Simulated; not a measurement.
# Collinear magnetic orders of hypothetical CaCoS3, part 2 of 3

Wanted: the moments of hypothetical CaCoS3 and the energy of each order that was tried.

Plane-wave spin-polarised DFT; first run at PBEsol with U = 3.5 eV on Co d; each input names its own settings.

So far. Step 3 (Relaxation): Little changed from the start: no atom moved by 0.005 Å and no cell edge by 0.1 %. The relaxed cell has a = 4.485 Å (conventional setting).

## (4) Order 1, typed as ferro +

Level of this step: PBEsol with U = 3.5 eV on Co d; plane-wave spin-polarised DFT, collinear, default PAW files, self-consistent single point.

A self-consistent run from these starting moments shows which magnetic state they lead to.

All moments start parallel, the simplest order.

Input file input.yaml:

```yaml
crystal:
  lattice:
    - [4.48461127, 0.0, 0.0]
    - [0.0, 4.48461127, 0.0]
    - [0.0, 0.0, 4.48461127]
  atoms:
    - { symbol: Ca, position: [0.0, 0.0, 0.0] }
    - { symbol: Co, position: [0.5, 0.5, 0.5], spin: 3.0 }
    - { symbol: S, position: [0.0, 0.5, 0.5] }
    - { symbol: S, position: [0.5, 0.0, 0.5] }
    - { symbol: S, position: [0.5, 0.5, 0.0] }
magnetization:
  spin_polarized: true
kpoints:
  mp_grid: { grid: [6, 6, 6] }
hamiltonian:
  xc: pbesol
  hubbard: { sites: [{ species: Co, l: d, u_eff: 3.5 }] }
scf:
  occupations: { method: fermi_dirac, width: 0.05 }
checkpoint:
  write: ground.run
  compress: false
  write_wavefunctions: false
  write_every: 100000
```

Command:

```console
dft run input.yaml --threads 2 --pin off --max-ram 5120MiB --backend cpu --events-out ev --progress --plain --runs-dir out
```

Numbers of over 12 decimals in the logs are rounded to 6 here.

Log:

```text
[...]
Crystal: 5 atoms, lattice volume = 90.193 Å³
Basis set: ecut = 420 eV, 1791 PW (Γ)
Bands: 29, of which v1, the nominal top of the filled ones, is band 23 counted from 1 (22 counted from 0)
Symmetry: 48 space group operations
[...]
k-points: 20 of 216
[...]
Starting moments: Σ|m| = 3 μB on 1 of 5 sites
[...]
SCF iter   1: F=—  HF=-9542.294283 eV  |F-HF|=—  |Δ(HF+E_count)|=         —  Δρ=4.87e-2 (↑3.08e-2 ↓4.87e-2)  dr2=3.47e0  dr2_m=8.73e-1  M=2.265 μB ∫|m|=2.364 μB  β_m=0.30  ethr=3.10e-3  ⟨swp⟩=9.8  Hψ=5980  notcnv=0
[...]
SCF iter  14: F=—  HF=-9542.421034 eV  |F-HF|=—  |Δ(HF+E_count)|=   6.07e-3  Δρ=1.46e-2 (↑9.05e-3 ↓1.46e-2)  dr2=4.27e-1  dr2_m=9.14e-3  M=0.671 μB ∫|m|=1.383 μB  β_m=0.30  ethr=3.77e-4  ⟨swp⟩=1.1  Hψ=1168  notcnv=0  defer=31
[...]
spin-set hold released at iteration 14 (site moments contracting): the magnetisation degrees of freedom join the quasi-Newton model from the next iteration; the mixer history was flushed
SCF iter  15: F=—  HF=-9542.423625 eV  |F-HF|=—  |Δ(HF+E_count)|=   2.59e-3  Δρ=1.35e-2 (↑9.74e-3 ↓1.35e-2)  dr2=2.97e-1  dr2_m=5.55e-3  M=0.836 μB ∫|m|=1.479 μB  β_m=0.24  ethr=3.77e-4  ⟨swp⟩=2.5  Hψ=1857  notcnv=0  defer=31
[...]
SCF iter  25: F=-9542.425876 eV  HF=-9542.425876 eV  |F-HF|=9.03e-9  |Δ(HF+E_count)|=   5.73e-9  Δρ=2.06e-6 (↑2.06e-6 ↓2.04e-6)  dr2=1.10e-8  dr2_m=2.25e-10  M=0.489 μB ∫|m|=1.322 μB  ethr=8.97e-12  ⟨swp⟩=1.0  Hψ=3030  notcnv=0
SCF 1 converged in 25 iterations: F = -9542.425876 eV  dr2 = 1.10e-8
[...]
Symmetry: 16 space group operations
k-points: 40 of 216
[...]
SCF iter   1: F=—  HF=-9541.873357 eV  |F-HF|=—  |Δ(HF+E_count)|=         —  Δρ=3.95e-2 (↑3.95e-2 ↓4.12e-3)  dr2=8.42e-1  dr2_m=3.68e-1  M=0.178 μB ∫|m|=0.947 μB  ethr=2.22e-6  ⟨swp⟩=1.0  Hψ=19264  notcnv=0
[...]
SCF iter   7: F=-9542.425876 eV  HF=-9542.425876 eV  |F-HF|=2.13e-10  |Δ(HF+E_count)|=  5.46e-12  Δρ=4.59e-7 (↑4.59e-7 ↓4.52e-7)  dr2=4.01e-10  dr2_m=1.21e-10  M=0.489 μB ∫|m|=1.322 μB  ethr=1.00e-12  ⟨swp⟩=1.0  Hψ=7795  notcnv=0
SCF 2 converged in 7 iterations: F = -9542.425876 eV  dr2 = 4.01e-10
SCF iter   1: F=—  HF=-9541.885587 eV  |F-HF|=—  |Δ(HF+E_count)|=         —  Δρ=3.54e-2 (↑3.54e-2 ↓2.72e-3)  dr2=6.54e-1  dr2_m=2.84e-1  M=0.288 μB ∫|m|=0.953 μB  ethr=2.22e-6  ⟨swp⟩=1.0  Hψ=19288  notcnv=0
[...]
SCF iter   6: F=-9542.425876 eV  HF=-9542.425876 eV  |F-HF|=4.00e-11  |Δ(HF+E_count)|=  4.55e-11  Δρ=1.04e-6 (↑8.75e-7 ↓1.04e-6)  dr2=4.09e-10  dr2_m=6.70e-10  M=0.489 μB ∫|m|=1.322 μB  ethr=1.00e-12  ⟨swp⟩=1.1  Hψ=8477  notcnv=0
SCF 3 converged in 6 iterations: F = -9542.425876 eV  dr2 = 4.09e-10
an SCF from another whole filling of 1 corrected shell (1 electron), with 32 of the crystal's symmetry operations given up (40 k-points in place of 20), reached no lower state that the run goes on to. This is no proof of a minimum. Whole fillings of corrected shells: 2 of 2 tried, 0 with no close
Symmetry: 12 space group operations
k-points: 32 of 216
[...]
SCF iter   6: F=-9542.455404 eV  HF=-9542.455404 eV  |F-HF|=7.79e-9  |Δ(HF+E_count)|=   3.73e-8  Δρ=1.52e-6 (↑1.40e-6 ↓1.52e-6)  dr2=9.93e-9  dr2_m=2.49e-10  M=1.771 μB ∫|m|=2.152 μB  ethr=2.22e-10  ⟨swp⟩=1.0  Hψ=4872  notcnv=0
this SCF's setup event announced max_iter 8: a cap that the engine derives, which gives way to 175 iterations because this look along open shells stands lower than the state that it set out from. From here on the SCF can send more iterations than it announced.
SCF iter   7: F=-9542.455404 eV  HF=-9542.455404 eV  |F-HF|=7.79e-9  |Δ(HF+E_count)|=  2.36e-11  Δρ=1.52e-6 (↑1.40e-6 ↓1.52e-6)  dr2=9.95e-9  dr2_m=2.52e-10  M=1.771 μB ∫|m|=2.152 μB  ethr=2.21e-11  ⟨swp⟩=1.0  Hψ=5568  notcnv=0
SCF 4 converged in 7 iterations: F = -9542.455404 eV  dr2 = 9.95e-9
[...]
SCF iter   2: F=-9542.455404 eV  HF=-9542.455404 eV  |F-HF|=4.75e-9  |Δ(HF+E_count)|=   1.89e-9  Δρ=1.14e-6 (↑1.14e-6 ↓1.09e-6)  dr2=5.91e-9  dr2_m=9.20e-11  M=1.771 μB ∫|m|=2.152 μB  ethr=2.21e-11  ⟨swp⟩=5.2  Hψ=3049  notcnv=0
SCF 5 converged in 2 iterations: F = -9542.455404 eV  dr2 = 5.91e-9
Symmetry: 4 space group operations
k-points: 68 of 216
[...]
SCF iter   5: F=-9542.455404 eV  HF=-9542.455404 eV  |F-HF|=2.07e-9  |Δ(HF+E_count)|=   2.35e-9  Δρ=1.15e-6 (↑6.78e-7 ↓1.15e-6)  dr2=2.18e-9  dr2_m=5.16e-11  M=1.771 μB ∫|m|=2.152 μB  ethr=1.08e-10  ⟨swp⟩=1.0  Hψ=8432  notcnv=0
an SCF along what the orbitals of the run's state read of its open shells (or to have them read: on a GPU, or by another smearing), with 44 of the crystal's symmetry operations given up (68 k-points in place of 20), reached no lower state that the run goes on to. This is no proof of a minimum
[...]
SCF iter   3: F=—  HF=-9542.433259 eV  |F-HF|=—  |Δ(HF+E_count)|=    1.83e0  Δρ=1.03e-2 (↑3.51e-3 ↓1.03e-2)  dr2=1.09e-1  dr2_m=1.15e-2  M=0.538 μB ∫|m|=1.306 μB  ethr=5.03e-6  ⟨swp⟩=1.0  Hψ=7938  notcnv=0
an SCF towards the filling of the open d shells in which the orbitals that avoid the neighbouring atoms hold both spins ahead of the others, with 36 of the crystal's symmetry operations given up (32 k-points in place of 20), reached no lower state that the run goes on to. This is no proof of a minimum
Symmetry: 1 space group operations
k-points: 112 of 216 (time reversal used)
SCF iter   1: F=—  HF=-9542.339875 eV  |F-HF|=—  |Δ(HF+E_count)|=         —  Δρ=4.40e-2 (↑3.26e-2 ↓4.40e-2)  dr2=3.24e0  dr2_m=8.11e-1  M=2.346 μB ∫|m|=2.465 μB  β_m=0.30  ethr=3.10e-3  ⟨swp⟩=10.2  Hψ=33880  notcnv=0
[...]
SCF iter  51: F=-9542.429101 eV  HF=-9542.429101 eV  |F-HF|=3.28e-9  |Δ(HF+E_count)|=   7.75e-8  Δρ=3.73e-6 (↑1.08e-6 ↓3.73e-6)  dr2=1.11e-8  dr2_m=2.13e-9  M=1.232 μB ∫|m|=1.830 μB  ethr=1.46e-10  ⟨swp⟩=1.0  Hψ=21593  notcnv=0
SCF 6 converged in 51 iterations: F = -9542.429101 eV  dr2 = 1.11e-8
an SCF from ferromagnetic starting moments (0.00, 3.00, 0.00, 0.00, 0.00 Bohr magnetons, atom by atom) closed no lower than the state that the run had reached (+26.30 meV in free energy), which stands; the SCF set out from the atoms and, under a Hubbard term, can stand on another filling of the shells than the run's state, so that by this SCF it is not known whether that order lies lower
SCF converged after 2 iterations
Magnetization: 1.7706 μB (23.3853 up, 21.6147 down)
Absolute magnetization: 2.1495 μB (∫|ρ↑−ρ↓|, with the PAW one-centre terms)
[...]
Per-site moments (μB) at R_I (Å): [(0.0068621, 1.308078), (1.775310, 0.924951), (-0.024596, 0.924951), (-0.024596, 0.924951), (-0.024596, 0.924951)]
Free energy (F): -9542.455404 eV
[...]
Internal energy: -9542.430296 eV  (E = F + TS)
E sigma→0 (E₀):  -9542.442850 eV
Entropy (-TS):   -0.025108 eV (-5.022 meV/atom)
Fermi energy:    8.782208 eV
[...]
--- Band table (eV; the first three rows and the last of 64) ---
  k-point 0 ↑: bands = [... 19 lower, 7.6161, 7.6161, 7.6656, 8.6281, 8.6568, 8.6568, 10.5102, 11.6309, ... 2 higher]
  k-point 1 ↑: bands = [... 19 lower, 7.2710, 7.5470, 7.6209, 8.3230, 8.5172, 8.5452, 11.0299, 11.9125, ... 2 higher]
  k-point 2 ↑: bands = [... 19 lower, 6.7075, 7.4637, 7.6326, 7.9825, 8.2613, 8.2886, 12.3320, 12.4910, ... 2 higher]
  k-point 31 ↓: bands = [... 19 lower, 9.4793, 9.4804, 9.4804, 9.8766, 11.4122, 12.9136, 12.9260, 12.9260, ... 2 higher]
Occupation matrices written to <dir>
```

Elapsed: 4.3 min, on 2 threads of Arm Neoverse V2, shared host; peak memory 1.1 GiB.

Site moment by atom:

```csv
atom,site moment (μB)
Ca1,0.01
Co2,1.78
S3,-0.02
S4,-0.02
S5,-0.02
```

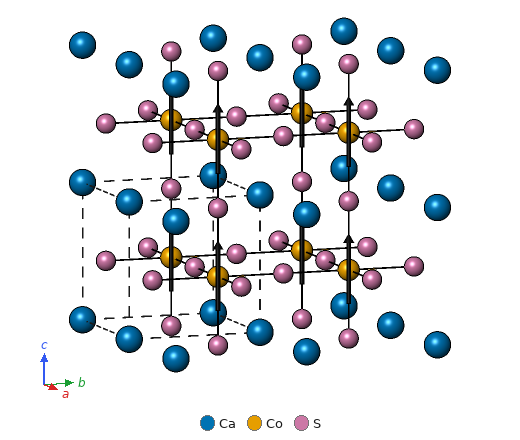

Site moment as arrows, the longest 1.78 μB. Up and down stand for the sign. Arrows give size and sign along the axis of quantisation, drawn up and down the page. 2×2×2 cells are drawn. Some periodic images of atoms are drawn too.

The run ends ferromagnetic, with moments up to 1.78 μB.

## (5) Run 2 (antiferro q=(0,0,1/2) +−)

Wavevectors q are in fractions of the reciprocal vectors of the first cell as typed.

Now an order with opposed moments, at the same cutoff and smearing.

The shells start from the occupation matrices of the lowest run so far, in the hope that the orders share one orbital state.

The cell is doubled to 10 atoms to hold this order.

Input file input.yaml:

```yaml
crystal:
  lattice:
    - [4.48461127, 0.0, 0.0]
    - [0.0, 4.48461127, 0.0]
    - [0.0, 0.0, 8.96922254]
  atoms:
    - { symbol: Ca, position: [0.0, 0.0, 0.0] }
    - { symbol: Ca, position: [0.0, 0.0, 0.5] }
    - { symbol: Co, position: [0.5, 0.5, 0.25], spin: 3.0 }
    - { symbol: Co, position: [0.5, 0.5, 0.75], spin: -3.0 }
    - { symbol: S, position: [0.0, 0.5, 0.25] }
    - { symbol: S, position: [0.0, 0.5, 0.75] }
    - { symbol: S, position: [0.5, 0.0, 0.25] }
    - { symbol: S, position: [0.5, 0.0, 0.75] }
    - { symbol: S, position: [0.5, 0.5, 0.0] }
    - { symbol: S, position: [0.5, 0.5, 0.5] }
magnetization:
  spin_polarized: true
kpoints:
  mp_grid: { grid: [6, 6, 3] }
hamiltonian:
  xc: pbesol
  hubbard:
    occupation_matrices:
      a1_more:
        matrix:
          - [0.8677, -0.0003, 0.0003, 0.0, 0.0005]
          - [-0.0003, 0.99, -0.0016, -0.0004, 0.0016]
          - [0.0003, -0.0016, 0.99, -0.0004, -0.0016]
          - [0.0, -0.0004, -0.0004, 0.8677, 0.0]
          - [0.0005, 0.0016, -0.0016, 0.0, 0.99]
      a1_less:
        matrix:
          - [0.4003, -0.0441, 0.0441, 0.0, 0.0881]
          - [-0.0441, 0.7028, 0.2537, -0.0763, -0.2537]
          - [0.0441, 0.2537, 0.7028, -0.0763, 0.2537]
          - [0.0, -0.0763, -0.0763, 0.4003, 0.0]
          - [0.0881, -0.2537, 0.2537, 0.0, 0.7028]
    sites:
      - { site: 2, l: d, u_eff: 3.5, starting_ns: [{ spin: up, occupation_matrix: a1_more }, { spin: down, occupation_matrix: a1_less }] }
      - { site: 3, l: d, u_eff: 3.5, starting_ns: [{ spin: up, occupation_matrix: a1_less }, { spin: down, occupation_matrix: a1_more }] }
scf:
  occupations: { method: fermi_dirac, width: 0.05 }
  lower_state_search: "off"
checkpoint:
  write: ground.run
  compress: false
  write_wavefunctions: false
  write_every: 100000
```

Log:

```text
Warning: crystal.symmetry: narrowed to the stabiliser of the occupation matrices — unitary ops 16 → 4, anti-unitary 16 → 4; lowered by the specified shells (site 2, l: d), (site 3, l: d); largest admitted image defect 8.9e-16, smallest excluded 5.1e-1 — at a splitting's scale: the group the occupation matrices' own texture admits
[...]
Crystal: 10 atoms, lattice volume = 180.387 Å³
Basis set: ecut = 420 eV, 3541 PW (Γ)
Bands: 58, of which v1, the nominal top of the filled ones, is band 45 counted from 1 (44 counted from 0)
Symmetry: 4 space group operations
k-points: 34 of 108
[...]
Starting moments: Σ|m| = 6 μB on 2 of 10 sites
[...]
SCF iter   1: F=—  HF=-19086.259082 eV  |F-HF|=—  |Δ(HF+E_count)|=         —  Δρ=5.86e-2 (↑5.86e-2 ↓5.86e-2)  dr2=8.83e0  dr2_m=3.77e0  M=0.000 μB ∫|m|=3.945 μB  β_m=0.30  ethr=3.10e-3  ⟨swp⟩=10.2  Hψ=8982  notcnv=0  defer=6
[...]
SCF iter  21: F=-19084.895398 eV  HF=-19084.895398 eV  |F-HF|=1.99e-8  |Δ(HF+E_count)|=   8.25e-7  Δρ=3.19e-6 (↑3.19e-6 ↓3.19e-6)  dr2=4.33e-8  dr2_m=6.22e-9  M=0.000 μB ∫|m|=3.983 μB  ethr=1.11e-10  ⟨swp⟩=9.2  Hψ=7820  notcnv=0
SCF 1 converged in 21 iterations: F = -19084.895398 eV  dr2 = 4.33e-8
[...]
SCF converged after 21 iterations
Magnetization: 0.0000 μB (45.0000 up, 45.0000 down)
Absolute magnetization: 3.9804 μB (∫|ρ↑−ρ↓|, with the PAW one-centre terms)
[...]
Per-site moments (μB) at R_I (Å): [(1.6146982727639738e-17, 1.308078), (-1.4839771804299437e-17, 1.308078), (1.641998, 0.924951), (-1.641998, 0.924951), (-0.031114, 0.924951), (0.031114, 0.924951), (-0.031114, 0.924951), (0.031114, 0.924951), (-7.919384324887685e-17, 0.924951), (-2.988339311618199e-18, 0.924951)]
Free energy (F): -19084.895398 eV
[...]
Internal energy: -19084.849640 eV  (E = F + TS)
E sigma→0 (E₀):  -19084.872519 eV
Entropy (-TS):   -0.045758 eV (-4.576 meV/atom)
Fermi energy:    8.786417 eV
[...]
--- Specified on-site occupations, and those of the state reported ---
  electrons in the specified blocks: 15.2288 specified, 15.2990 found
  site 3 (l=d) ↑: largest change of an orbital's occupation 0.1310; electrons 2.9090 specified, 2.9873 found; spectral distance 0.1313
  site 2 (l=d) ↓: largest change of an orbital's occupation 0.1310; electrons 2.9090 specified, 2.9873 found; spectral distance 0.1313
[...]
Occupation matrices written to <dir>
```

Run time: 22 s. Hardware: 2 threads; peak memory 0.85 GiB.

Site moment by atom:

```csv
atom,site moment (μB)
Ca1,0.00
Ca2,0.00
Co3,1.64
Co4,-1.64
S5,-0.03
S6,0.03
S7,-0.03
S8,0.03
S9,0.00
S10,0.00
```

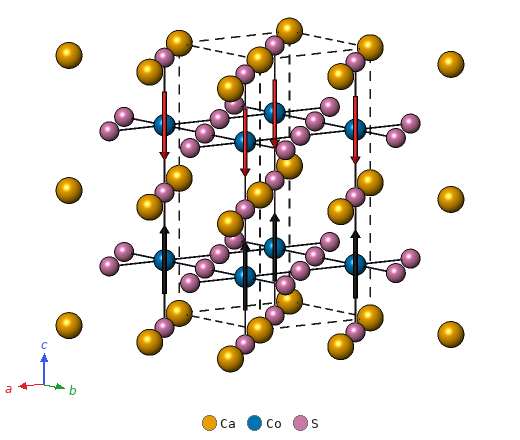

Site moment as arrows, the longest 1.64 μB. Up and down stand for the sign. Arrows give size and sign along the axis of quantisation, drawn up and down the page. The two directions have two colours. 2×2×1 cells are drawn. Some periodic images of atoms are drawn too.

The run ends antiferromagnetic, with moments up to 1.64 μB, 1.54 meV an atom above the first run in free energy.

## (6) Start 3: antiferro q=(1/2,1/2,1/2) +−

The density is converged from the given moments; the state reached depends on that start.

The shells start from the occupation matrices of the lowest run so far, in the hope that the orders share one orbital state.

This order needs a doubled cell of 10 atoms.

This run holds the same structure in another cell (a 4.485 → 8.969 Å, b 4.485 → 6.342 Å, c 8.969 → 6.342 Å, α 90.0 → 60.0°, β 90.0 → 45.0°, γ 90.0 → 45.0°).

input.yaml, the sections that differ from step 5:

```yaml
crystal:
  lattice:
    - [8.96922254, 0.0, 0.0]
    - [4.48461127, 4.48461127, 0.0]
    - [4.48461127, 0.0, 4.48461127]
  atoms:
    - { symbol: Ca, position: [0.0, 0.0, 0.0] }
    - { symbol: Ca, position: [0.5, 0.0, 0.0] }
    - { symbol: Co, position: [0.75, 0.5, 0.5], spin: 3.0 }
    - { symbol: Co, position: [0.25, 0.5, 0.5], spin: -3.0 }
    - { symbol: S, position: [0.5, 0.5, 0.5] }
    - { symbol: S, position: [0.0, 0.5, 0.5] }
    - { symbol: S, position: [0.0, 0.0, 0.5] }
    - { symbol: S, position: [0.5, 0.0, 0.5] }
    - { symbol: S, position: [0.0, 0.5, 0.0] }
    - { symbol: S, position: [0.5, 0.5, 0.0] }
kpoints:
  mp_grid: { grid: [3, 6, 6] }
# magnetization, hamiltonian, scf, checkpoint: as in step 5
```

Log:

```text
[...]
Crystal: 10 atoms, lattice volume = 180.387 Å³
Basis set: ecut = 420 eV, 3527 PW (Γ)
Bands: 58, of which v1, the nominal top of the filled ones, is band 45 counted from 1 (44 counted from 0)
Symmetry: 4 space group operations
k-points: 34 of 108
[...]
Starting moments: Σ|m| = 6 μB on 2 of 10 sites
[...]
Free energy (F): -19084.849922 eV
[...]
Internal energy: -19084.811045 eV  (E = F + TS)
E sigma→0 (E₀):  -19084.830484 eV
Entropy (-TS):   -0.038877 eV (-3.888 meV/atom)
Fermi energy:    8.659263 eV
[...]
--- Specified on-site occupations, and those of the state reported ---
  electrons in the specified blocks: 15.2288 specified, 15.4179 found
[...]
Occupation matrices written to <dir>
[key lines of the parts left out:]
SCF converged after 17 iterations
Magnetization: 0.0000 μB (45.0000 up, 45.0000 down)
```

It took 17 s on 2 threads; peak memory 0.89 GiB.

Site moment by atom:

```csv
atom,site moment (μB)
Ca1,0.00
Ca2,0.00
Co3,1.49
Co4,-1.49
S5,0.00
S6,0.00
S7,0.00
S8,0.00
S9,0.00
S10,0.00
```

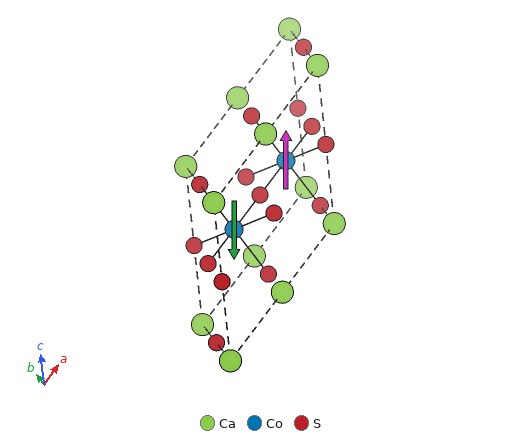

Site moment as arrows, the longest 1.49 μB. Up and down stand for the sign. Arrows give size and sign along the axis of quantisation, drawn up and down the page. The two directions have two colours. Some periodic images of atoms are drawn too.

The run ends antiferromagnetic, with moments up to 1.49 μB, 6.09 meV an atom above the first run in free energy.

## (7) Start 4: antiferro q=(0,1/2,1/2) +−

To compare like with like, the orbital state of the lowest run so far is carried over.

The cell is doubled to 10 atoms to hold this order.

This run holds the same structure in another cell (a 8.969 → 4.485 Å, b 6.342 → 8.969 Å, α 60.0 → 45.0°, β 45.0 → 90.0°, γ 45.0 → 90.0°).

input.yaml, the sections that differ from step 6:

```yaml
crystal:
  lattice:
    - [4.48461127, 0.0, 0.0]
    - [0.0, 8.96922254, 0.0]
    - [0.0, 4.48461127, 4.48461127]
  atoms:
    - { symbol: Ca, position: [0.0, 0.0, 0.0] }
    - { symbol: Ca, position: [0.0, 0.5, 0.0] }
    - { symbol: Co, position: [0.5, 0.0, 0.5], spin: 3.0 }
    - { symbol: Co, position: [0.5, 0.5, 0.5], spin: -3.0 }
    - { symbol: S, position: [0.0, 0.0, 0.5] }
    - { symbol: S, position: [0.0, 0.5, 0.5] }
    - { symbol: S, position: [0.5, 0.75, 0.5] }
    - { symbol: S, position: [0.5, 0.25, 0.5] }
    - { symbol: S, position: [0.5, 0.25, 0.0] }
    - { symbol: S, position: [0.5, 0.75, 0.0] }
kpoints:
  mp_grid: { grid: [6, 3, 6] }
# magnetization, hamiltonian, scf, checkpoint: as in step 6
```

Log:

```text
[...]
Crystal: 10 atoms, lattice volume = 180.387 Å³
Basis set: ecut = 420 eV, 3531 PW (Γ)
Bands: 58, of which v1, the nominal top of the filled ones, is band 45 counted from 1 (44 counted from 0)
Symmetry: 2 space group operations
k-points: 56 of 108
[...]
Starting moments: Σ|m| = 6 μB on 2 of 10 sites
[...]
k-point 0 ↑: bands = [... 41 lower, 7.8682, 7.8682, 8.5907, 8.5907, 8.6783, 9.1810, 9.5151, 9.5256, ... 9 higher]
  k-point 1 ↑: bands = [... 41 lower, 7.9112, 7.9499, 8.3763, 8.3982, 8.6020, 8.7378, 9.6189, 9.7898, ... 9 higher]
  k-point 2 ↑: bands = [... 41 lower, 7.8149, 8.0060, 8.0667, 8.2098, 8.2588, 8.3975, 9.6519, 9.8299, ... 9 higher]
  k-point 55 ↓: bands = [... 41 lower, 8.1365, 8.1924, 8.7977, 8.9183, 8.9559, 9.2568, 10.0238, 11.0927, ... 9 higher]
Occupation matrices written to <dir>
[key lines of the parts left out:]
SCF converged after 50 iterations
Magnetization: 0.0000 μB (45.0000 up, 45.0000 down)
Free energy (F): -19084.926554 eV
Fermi energy:    8.733394 eV
```

Run time: 4.2 min. Hardware: 2 threads; peak memory 1.9 GiB; 8.4 min of CPU time.

The program warns that the typed orbital occupations were not kept in this run.

The run ends antiferromagnetic, with moments up to 1.52 μB, 1.57 meV an atom below the first run in free energy.

(Part 2 of 3 ends here.)

[Logs and program files are shortened in this print: banners, set-up blocks, solver, clock and traceback lines can be left out without a mark of their own.]

[Logs are printed without paths, hosts, clocks, repeated set-up lines and the standing remarks that a program may print on its own settings, such as how far it seeks lower states.]

[Hosts, paths, dates, database ids (printed as entryN), source tags and the programs' standing remarks are cut or masked in the printed files.]

[Where a cell is said to come from a database of computed structures, the database is the Materials Project.]
